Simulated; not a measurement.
# AlClO (Pmmn):H_i (+1), local modes and isotope shifts

Which modes are local to H_i in AlClO (Pmmn), and how do they shift with mass?

Program: an electronic-structure code. Level of theory: plane-wave PAW DFT, PBEsol; finite-displacement force constants among the atoms nearest to a defect, the others at rest. Results are calculated unless marked as measured.

## 1. The starting structure

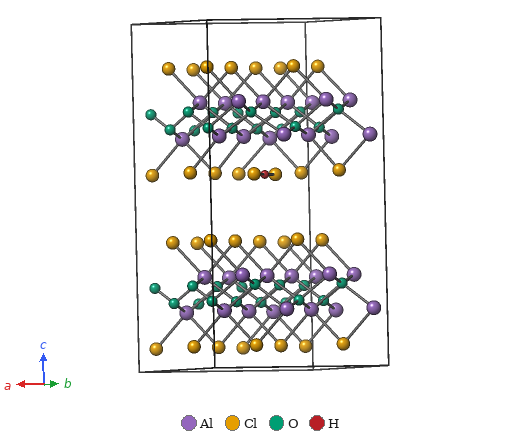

The starting structure, seen from a free direction (aluminium purple, chlorine orange, oxygen teal, hydrogen red).

The cell holds 97 atoms: 32 Al, 32 Cl, 32 O and 1 H. Its edges and angles: a = 9.610 Å, b = 9.610 Å, c = 16.575 Å, α = 90.0°, β = 90.0°, γ = 81.6°. It derives from AlClO (space group Pmmn). Nearest the centre at fractional (0.571, 0.429, 0.283): Cl77 at 1.32 Å, H97 at 2.21 Å, Cl54 at 2.50 Å, Al49 at 2.91 Å, Cl80 at 2.91 Å, Cl55 at 2.94 Å, Cl78 at 3.62 Å, O57 at 3.73 Å. The cell carries charge +1.

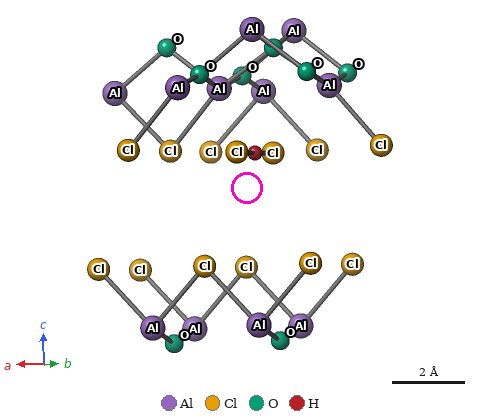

The atoms within 5 Å of the centre. A ring marks the centre wherever it is empty.

The cell's shortest repeat is 9.6 Å.

## 2. Vibrational modes, charge +1

Forces under small displacements give the force constants. A mode that lives on the defect needs only the atoms around it, at up to six displacements each.

The 5 atoms nearest to the defect's light atom are displaced in turn, the others stay at rest.

Contents of phon.qp1/input.yaml:

```yaml
crystal:
  lattice:
    - [6.27770245, 7.27573412, 0.0]
    - [-6.27770245, 7.27573412, 0.0]
    - [0.0, 0.0, 16.57495399]
  atoms:
    - { symbol: Al, position: [0.12592783924, 0.37172685273, 0.4491092654] }
    - { symbol: Al, position: [0.37404102448, 0.12362058413, 0.44911127553] }
[... 1 atom line left out ...]
    - { symbol: Al, position: [0.37431011475, 0.37237911608, 0.04919522187] }
[... 1 atom line left out ...]
    - { symbol: Cl, position: [0.25149676522, 0.24920935403, 0.34751537559] }
    - { symbol: Cl, position: [-0.00068176054, 0.24750560398, 0.15079883056] }
[... 8 atom lines left out ...]
    - { symbol: Al, position: [0.37498393492, 0.37268649396, 0.54852356335] }
[... 9 atom lines left out ...]
    - { symbol: Al, position: [0.37053006045, 0.62773379777, 0.45247066644] }
[... 2 atom lines left out ...]
    - { symbol: Cl, position: [-0.000391875, 0.49985022692, 0.34883800053] }
    - { symbol: Cl, position: [0.25025290965, 0.74528098119, 0.34889831117] }
[... 1 atom line left out ...]
    - { symbol: Cl, position: [0.24932786527, 0.49737521279, 0.15092799661] }
[... 1 atom line left out ...]
    - { symbol: O, position: [0.25116838587, 0.49771803107, 0.47456963949] }
[... 14 atom lines left out ...]
    - { symbol: Al, position: [0.63003579152, 0.36822402129, 0.45247671655] }
    - { symbol: Al, position: [0.8758220069, 0.12157362862, 0.44911328384] }
    - { symbol: Al, position: [0.62435985752, 0.12241931793, 0.04918677279] }
    - { symbol: Al, position: [0.87477544947, 0.37199898159, 0.04903171669] }
    - { symbol: Cl, position: [0.50223609059, -0.00268672302, 0.34885739976] }
    - { symbol: Cl, position: [0.74755464804, 0.2479932576, 0.34888283566] }
    - { symbol: Cl, position: [0.49927475045, 0.24735533227, 0.15092312987] }
    - { symbol: Cl, position: [0.74945357874, -0.00251954069, 0.1509296299] }
    - { symbol: O, position: [0.50003349263, 0.24885570041, 0.47458223434] }
[... 2 atom lines left out ...]
    - { symbol: O, position: [0.74938476319, 0.24741237229, 0.02327230577] }
[... 11 atom lines left out ...]
    - { symbol: O, position: [0.75097315587, 0.2459930953, 0.52371635468] }
    - { symbol: Al, position: [0.61989281139, 0.8768893305, 0.45238024109] }
    - { symbol: Al, position: [0.87918962204, 0.617582482, 0.4523571427] }
    - { symbol: Al, position: [0.62434597367, 0.62242465899, 0.04890249031] }
[... 1 atom line left out ...]
    - { symbol: Cl, position: [0.51669519058, 0.51433339633, 0.34079812806] }
    - { symbol: Cl, position: [0.73331233555, 0.73095992051, 0.34101724] }
    - { symbol: Cl, position: [0.49948048436, 0.74734377783, 0.15101664848] }
    - { symbol: Cl, position: [0.74921292633, 0.49749812106, 0.15101793279] }
    - { symbol: O, position: [0.49846558365, 0.74904495906, 0.47529174463] }
    - { symbol: O, position: [0.75135728263, 0.49614710278, 0.47530169392] }
    - { symbol: O, position: [0.49934295672, 0.4974347404, 0.02332622501] }
[... 3 atom lines left out ...]
    - { symbol: Al, position: [0.6249252531, 0.62261318207, 0.54910201761] }
[... 7 atom lines left out ...]
    - { symbol: O, position: [0.50048337394, 0.49817793499, 0.5187688936] }
[... 1 atom line left out ...]
    - { symbol: H, position: [0.62467745819, 0.62233126043, 0.34006088693] }
  host:
    repeats: [2, 2, 2]
    atoms:
      - { symbol: Al, position: [0.25, 0.75, 0.90070797] }
      - { symbol: Al, position: [0.75, 0.25, 0.90070797] }
      # ... 10 more atoms of the perfect host
total_charge: 1
basis:
  ecutwfc: 420
  xc_grid: 2
hamiltonian:
  xc: pbesol
kpoints:
  mp_grid: { grid: [1, 1, 1] }
scf:
  occupations: { method: fermi_dirac, width: 0.01 }
  max_iter: 100
output: {}
checkpoint:
  read: "../qp1.relax_smeared.run"
  write: "../phon.qp1.run"
  compress: false
  write_wavefunctions: false
  write_every: 100000
phonons:
  supercell: [1, 1, 1]
  displaced_sites: [76, 77, 80, 81, 96]
```

Started as:

```console
$ dft run input.yaml --threads 4 --pin off --max-ram 7536MiB --backend cpu --events-out ev --progress --plain --runs-dir out
```

Numbers of over 12 decimals in the logs are rounded to 6 here.

Log:

```text
[... repeated set-up lines and file paths are left out, and long positions are rounded to six places ...]
Engine: dft, x86_64-unknown-linux-gnu
Pseudopotentials: kind: paw
Pseudopotential: Al, paw, valence charge 3, recommended cutoff 420 eV (normal), Al.paw
Pseudopotential: Cl, paw, valence charge 7, recommended cutoff 420 eV (normal), Cl.paw
Pseudopotential: O, paw, valence charge 6, recommended cutoff 420 eV (normal), O.paw
Pseudopotential: H, paw, valence charge 1, recommended cutoff 420 eV (normal), H.paw
Functional definition: PBEsol
  exchange = pbesol_x
  correlation = pbesol_c
Crystal: 97 atoms, lattice volume = 1514.119 Å³
Basis set: ecut = 420 eV, 29527 PW (Γ), exchange–correlation on 144×144×240 points (8 copies of the dense FFT grid, shifted against one another)
Bands: 353, of which v1, the nominal top of the filled ones, is band 256 counted from 1 (255 counted from 0)
Symmetry: 1 space group operations
k-points: 1
Non-local potential: Al, projectors of the file, l = 0: 2, l = 1: 2, l = 2: 1
Non-local potential: Cl, projectors of the file, l = 0: 2, l = 1: 2, l = 2: 2
Non-local potential: O, projectors of the file, l = 0: 2, l = 1: 2, l = 2: 1
Non-local potential: H, projectors of the file, l = 0: 2, l = 1: 1
PAW form: soft (Blöchl's): semilocal exchange-correlation on the pseudo side does not see the compensation charge
PAW frozen core: Al, regenerated for the run's functional, and the local potential with it (the file was generated under x = pbe(κ = 0.804, μ = 0.219515), c = pbe(β = 0.066725))
PAW frozen core: Cl, regenerated for the run's functional, and the local potential with it (the file was generated under x = pbe(κ = 0.804, μ = 0.219515), c = pbe(β = 0.066725))
PAW frozen core: O, regenerated for the run's functional, and the local potential with it (the file was generated under x = pbe(κ = 0.804, μ = 0.219515), c = pbe(β = 0.066725))
PAW one-centre angular grid: Al, 110 points (default); XC on 64 Gauss nodes
PAW one-centre angular grid: Cl, 110 points (default); XC on 64 Gauss nodes
PAW one-centre angular grid: O, 110 points (default); XC on 64 Gauss nodes
PAW one-centre angular grid: H, 110 points (default); XC on 64 Gauss nodes
Initial density: read from a saved state, or passed on in memory by an earlier SCF of this step, an earlier step, the calling program or the single point that the run made first
Stability of the state it starts from, as read at its close in the unpolarized treatment: not read negative (Ritz values of 1 − χ₀K, real part plus size of imaginary part, from 1.1 to 1.4, by its mixing steps under no symmetry)
Initial wavefunctions: those read from a saved state, or passed on in memory by an earlier step or the calling program
Functional: x = pbesol(κ = 0.804, μ = 0.123457), c = pbesol(β = 0.046)
iter 1 solved again at ethr=4.47e-12 eV; its pass at ethr=3.10e-3 eV (dr2=2.29e-8 eV) is discarded
SCF iter   1: F=—  HF=-68846.891623 eV  |F-HF|=—  |Δ(HF+E_count)|=         —  Δρ=1.21e-6  dr2=2.27e-8  ethr=4.47e-12  ⟨swp⟩=3.0  Hψ=981  notcnv=0
preconditioner: auto → Resta (q_TF=auto, 2.277 Å⁻¹)  ε∞=3.2  [insulator: Δε(μ)=4.929 eV  Ē_g=14.463 eV  σ=0.010 eV  W_gap=1.00  n_scr=296 (ndim 8)  ℏωp=21.6 eV  f_vac=0.104  D(μ)=0.00/eV (n_scr^D=0)  ε∞_Penn≈3.2]
SCF iter   2: F=—  HF=-68846.891623 eV  |F-HF|=—  |Δ(HF+E_count)|=   1.24e-8  Δρ=7.21e-7  dr2=9.10e-9  ethr=4.44e-12  ⟨swp⟩=2.0  Hψ=424  notcnv=0
SCF iter   3: F=—  HF=-68846.891623 eV  |F-HF|=—  |Δ(HF+E_count)|=   1.17e-8  Δρ=4.83e-7  dr2=3.08e-9  ethr=1.78e-12  ⟨swp⟩=2.0  Hψ=595  notcnv=0
SCF iter   4: F=—  HF=-68846.891623 eV  |F-HF|=—  |Δ(HF+E_count)|=  3.78e-10  Δρ=7.39e-8  dr2=8.62e-11  ethr=1.00e-12  ⟨swp⟩=2.0  Hψ=586  notcnv=0
SCF iter   5: F=-68846.891623 eV  HF=-68846.891623 eV  |F-HF|=2.91e-11  |Δ(HF+E_count)|=  1.16e-10  Δρ=3.50e-8  dr2=1.99e-11  ethr=1.00e-12  ⟨swp⟩=4.0  Hψ=1044  notcnv=0
[...]
SCF 8 converged in 8 iterations: F = -68846.891598 eV  dr2 = 3.56e-12
[...]
SCF 9 converged in 6 iterations: F = -68846.891612 eV  dr2 = 3.92e-12
[...]
SCF 10 converged in 9 iterations: F = -68846.891610 eV  dr2 = 7.38e-13
[...]
SCF 11 converged in 6 iterations: F = -68846.891584 eV  dr2 = 4.00e-12
[...]
SCF 12 converged in 9 iterations: F = -68846.891590 eV  dr2 = 1.67e-12
[...]
SCF 13 converged in 6 iterations: F = -68846.891619 eV  dr2 = 3.85e-12
[...]
SCF 14 converged in 8 iterations: F = -68846.891616 eV  dr2 = 2.17e-12
[...]
SCF 27 converged in 6 iterations: F = -68846.891597 eV  dr2 = 3.27e-12
[...]
eigensolver tolerance schedule calibrated: the retry pair's looser diagonalisation under-reported the residual by θ = 0.66 (0.11/decade); [...]
[...]
SCF 28 converged in 9 iterations: F = -68846.891541 eV  dr2 = 1.97e-12
[...]
SCF 29 converged in 6 iterations: F = -68846.891533 eV  dr2 = 1.29e-12
[...]
SCF 30 converged in 9 iterations: F = -68846.891589 eV  dr2 = 1.77e-12
[...]
SCF 31 converged in 6 iterations: F = -68846.891590 eV  dr2 = 3.37e-12
SCF converged after 5 iterations
Free energy (F): -68846.891623 eV
Harris-Foulkes:  -68846.891623 eV  (|F-HF|=2.91e-11)
Internal energy: -68846.891623 eV  (E = F + TS)
E sigma→0 (E₀):  -68846.891623 eV
Fermi energy:    5.966018 eV
--- Per-component energies (eV) ---
  E_band       = -1390.004615
  E_kinetic    = 11704.944832
  E_local      = -31679.734210  (includes V_loc(G=0)·N_el)
  E_nonlocal   = 2759.946940
  E_hartree    = 12453.311573
  E_xc         = -7047.198543
  E_vxc        = -7895.917664  (∫ρ·V_xc dr)
  E_paw        = -39975.693199  (= ΣΔE_a)
  E_vpaw       = -1185.949240  (= ΣTr[D̂ρ^β])
  E_aug_tail   = 0.081781  (compensation charges beyond the density's cutoff)
  E_ewald      = -17066.802287
  E_core_change = 4.251489  (= ΣΔE_core)
  E_smearing   = -0.000000  (= −TS)
  E_closure    = -0.000000  (closes the sum)
  E_deformation_potential = 12.029471  (in the stress; not in F)
  Σ components = -68846.891623   (vs F -68846.891623, Δ=0.00e0)
--- Forces (eV/Å), atoms counted from 1 ---
  atom   1  Al    -0.00001573    -0.00108430    -0.00470130
  atom   2  Al     0.00003071    -0.00053204    -0.00473844
  [... 46 atoms left out ...]
  atom  49  Al     0.00043195     0.00003487    -0.00534392
  [... 4 atoms left out ...]
  atom  54  Cl     0.00219153    -0.00041546     0.00605714
  atom  55  Cl    -0.00115057     0.00053919    -0.00276177
  [... 1 atom left out ...]
  atom  57  O      0.00386601    -0.00111698     0.00280967
  [... 19 atoms left out ...]
  atom  77  Cl    -0.00282481     0.00534963    -0.00569690
  atom  78  Cl    -0.00091048    -0.00111941    -0.00835281
  atom  79  Cl     0.00067769    -0.00025385     0.00147812
  atom  80  Cl    -0.00025915     0.00052331     0.00207863
  [... 1 atom left out ...]
  atom  82  O     -0.00301635     0.00161013    -0.00013643
  [... 14 atoms left out ...]
  atom  97  H      0.00017408    -0.00414385     0.00482917
  max |Σ_I F_I| component: 1.85e-6 eV/Å
--- Band table (eV) ---
  k-point 0: bands = ["-16.3072", "-15.5767", "-15.5597", "-15.5562", [... 345 left out ...] "13.3701", "13.3808", "13.3840", "13.6480"]
--- Phonons: 30 displaced members + reference (amplitude 0.0025 Å, Σ member SCF iterations 220) ---
  symmetry images taken by strict's conditions (phonons.symmetry_images: auto; settled by no image being taken that strict refuses)
  force constants formed among 5 of 97 sites (Cl 76, Cl 77, O 80, O 81, H 96); the other 92 at rest. The modes move the named sites alone.
  the frequencies, the zero-point energy and the sums are of the block with the acoustic sum rule laid on its rows. Row sums over every site: 6.4e-4 eV/Å² at the most
  transpose residual: 3.1e-5 eV/Å²
  largest component of a force at the reference: 8.4e-3 eV/Å on a named site, 7.5e-3 eV/Å on a site at rest
  frequencies among the named sites at Γ of the cell (cm⁻¹): 98.74 159.06 192.95 203.50 204.68 322.26 403.70 426.99 434.35 448.06 678.17 681.11 820.54 846.50 952.57
  unstable modes among the named sites: 0
  frequencies as built, with no sum rule (cm⁻¹): 98.71 159.04 192.95 203.50 204.68 322.26 403.70 426.99 434.35 448.06 678.16 681.11 820.54 846.50 952.49
  zero-point energy: 0.426084 eV/cell   skipped modes (ω ≤ 0): 0
  not written: the harmonic force-constant file, the file of eigenvectors (these modes' are written with the force constants), the density of states and the dispersion, which are of every site
```

Run time: 3.4 min. Hardware: 4 threads of Intel Xeon Platinum 8488C (Sapphire Rapids), shared host; peak memory 2.1 GiB.

Frequencies (cm⁻¹): 99, 159, 193, 204, 205, 322, 404, 427, 434, 448, 678, 681, 821, 846, 953.

The highest modes, neighbours within 0.3 cm⁻¹ together, with the atoms that hold the largest share of the mass-weighted motion:

| mode (cm⁻¹) | modes | mostly on | share |
| --- | --- | --- | --- |
| 953 | 1 | H97 | 0.94 |
| 846 | 1 | H97 | 0.98 |
| 821 | 1 | H97 | 0.98 |
| 681 | 1 | 2 O atoms | 0.97 |
| 678 | 1 | 2 O atoms | 1.00 |
| 448 | 1 | 2 O atoms | 1.00 |
| 434 | 1 | 2 O atoms | 0.98 |
| 427 | 1 | 2 O atoms | 1.00 |
| 404 | 1 | 2 O atoms | 1.00 |
| 322 | 1 | 2 Cl atoms | 0.99 |
| 205 | 1 | 2 Cl atoms | 0.98 |
| 204 | 1 | 2 Cl atoms | 1.00 |

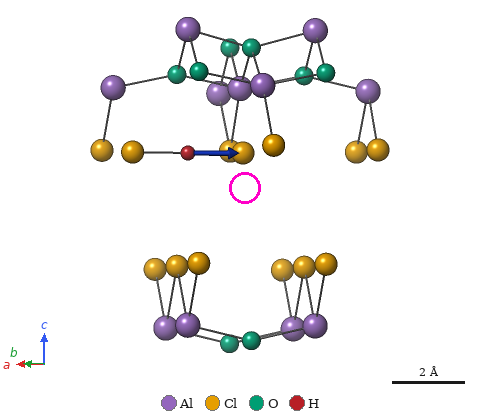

Displacements in the mode at 953 cm⁻¹; arrows are exaggerated. A ring marks the centre wherever it is empty.

The same force constants with one atom's mass changed (harmonic; one of equivalent atoms and modes; a selection: the three modes with most weight on each atom were tried, and rows pass where the shift fits the atom's share). 0.113 u is the muon, whose zero-point motion makes the harmonic value poor.

| atom | mass (u) | new mass (u) | mode (cm⁻¹) | with the new mass (cm⁻¹) | old over new |
| --- | --- | --- | --- | --- | --- |
| Cl78 | 35.450 | 36.966 | 205 | 203 | 1.010 |
| Cl78 | 35.450 | 36.966 | 204 | 202 | 1.009 |
| Cl77 | 35.450 | 36.966 | 193 | 190 | 1.014 |
| Cl77 | 35.450 | 36.966 | 159 | 157 | 1.011 |
| Cl77 | 35.450 | 36.966 | 99 | 98 | 1.010 |
| H97 | 1.008 | 0.113 | 846 | 2507 | 0.338 |
| H97 | 1.008 | 0.113 | 820 | 2429 | 0.338 |
| H97 | 1.008 | 2.014 | 953 | 721 | 1.321 |
| H97 | 1.008 | 2.014 | 846 | 604 | 1.401 |
| H97 | 1.008 | 2.014 | 820 | 586 | 1.401 |
| H97 | 1.008 | 3.016 | 846 | 500 | 1.694 |
| H97 | 1.008 | 3.016 | 820 | 484 | 1.695 |

## 3. What came out

```yaml
atoms_displaced: 5
highest_modes: 953, 846, 821, 681 cm⁻¹
highest_mode_lies_on: H97, share 0.94
```

In words: The highest mode among the displaced atoms lies at 953 cm⁻¹, with a share of 0.94 on H97. More than 3 % above the host's highest zone-centre mode (784 cm⁻¹, from a linear-response run of the host's unit cell, which may be at another functional or a lower cutoff, so it is good to some per cent) lie 953 cm⁻¹ (H97), 846 cm⁻¹ (H97), 821 cm⁻¹ (H97). A mode above the host's spectrum can't spread into the crystal, and holding atoms can only lower the highest mode, so that one is local unless the host has higher modes off the zone centre. In the relaxed cell the nearest neighbours of H97 are Cl77 at 1.57 Å, Cl78 at 1.58 Å and O82 at 2.75 Å. Deuterium moves the 953 cm⁻¹ mode to 721 cm⁻¹, a ratio of 1.321 against √2 = 1.414 for a hydrogen on a fixed wall. The deuterium mode falls into the host's spectrum, where it can mix. Limits: harmonic modes at zero temperature, the far atoms held, one cell of 97 atoms sampled at the zone centre, and PBEsol's own bond lengths, which move frequencies by a few per cent.

[Logs are printed without paths, hosts, clocks, repeated set-up lines and the standing remarks that a program may print on its own settings, such as how far it seeks lower states.]

[Hosts, paths, dates, database ids (printed as entryN), source tags and the programs' standing remarks are cut or masked in the printed files.]

[For some hosts the program warned that the k-mesh of the response run may be too coarse for force constants and the static dielectric constant; such warnings are not shown here.]
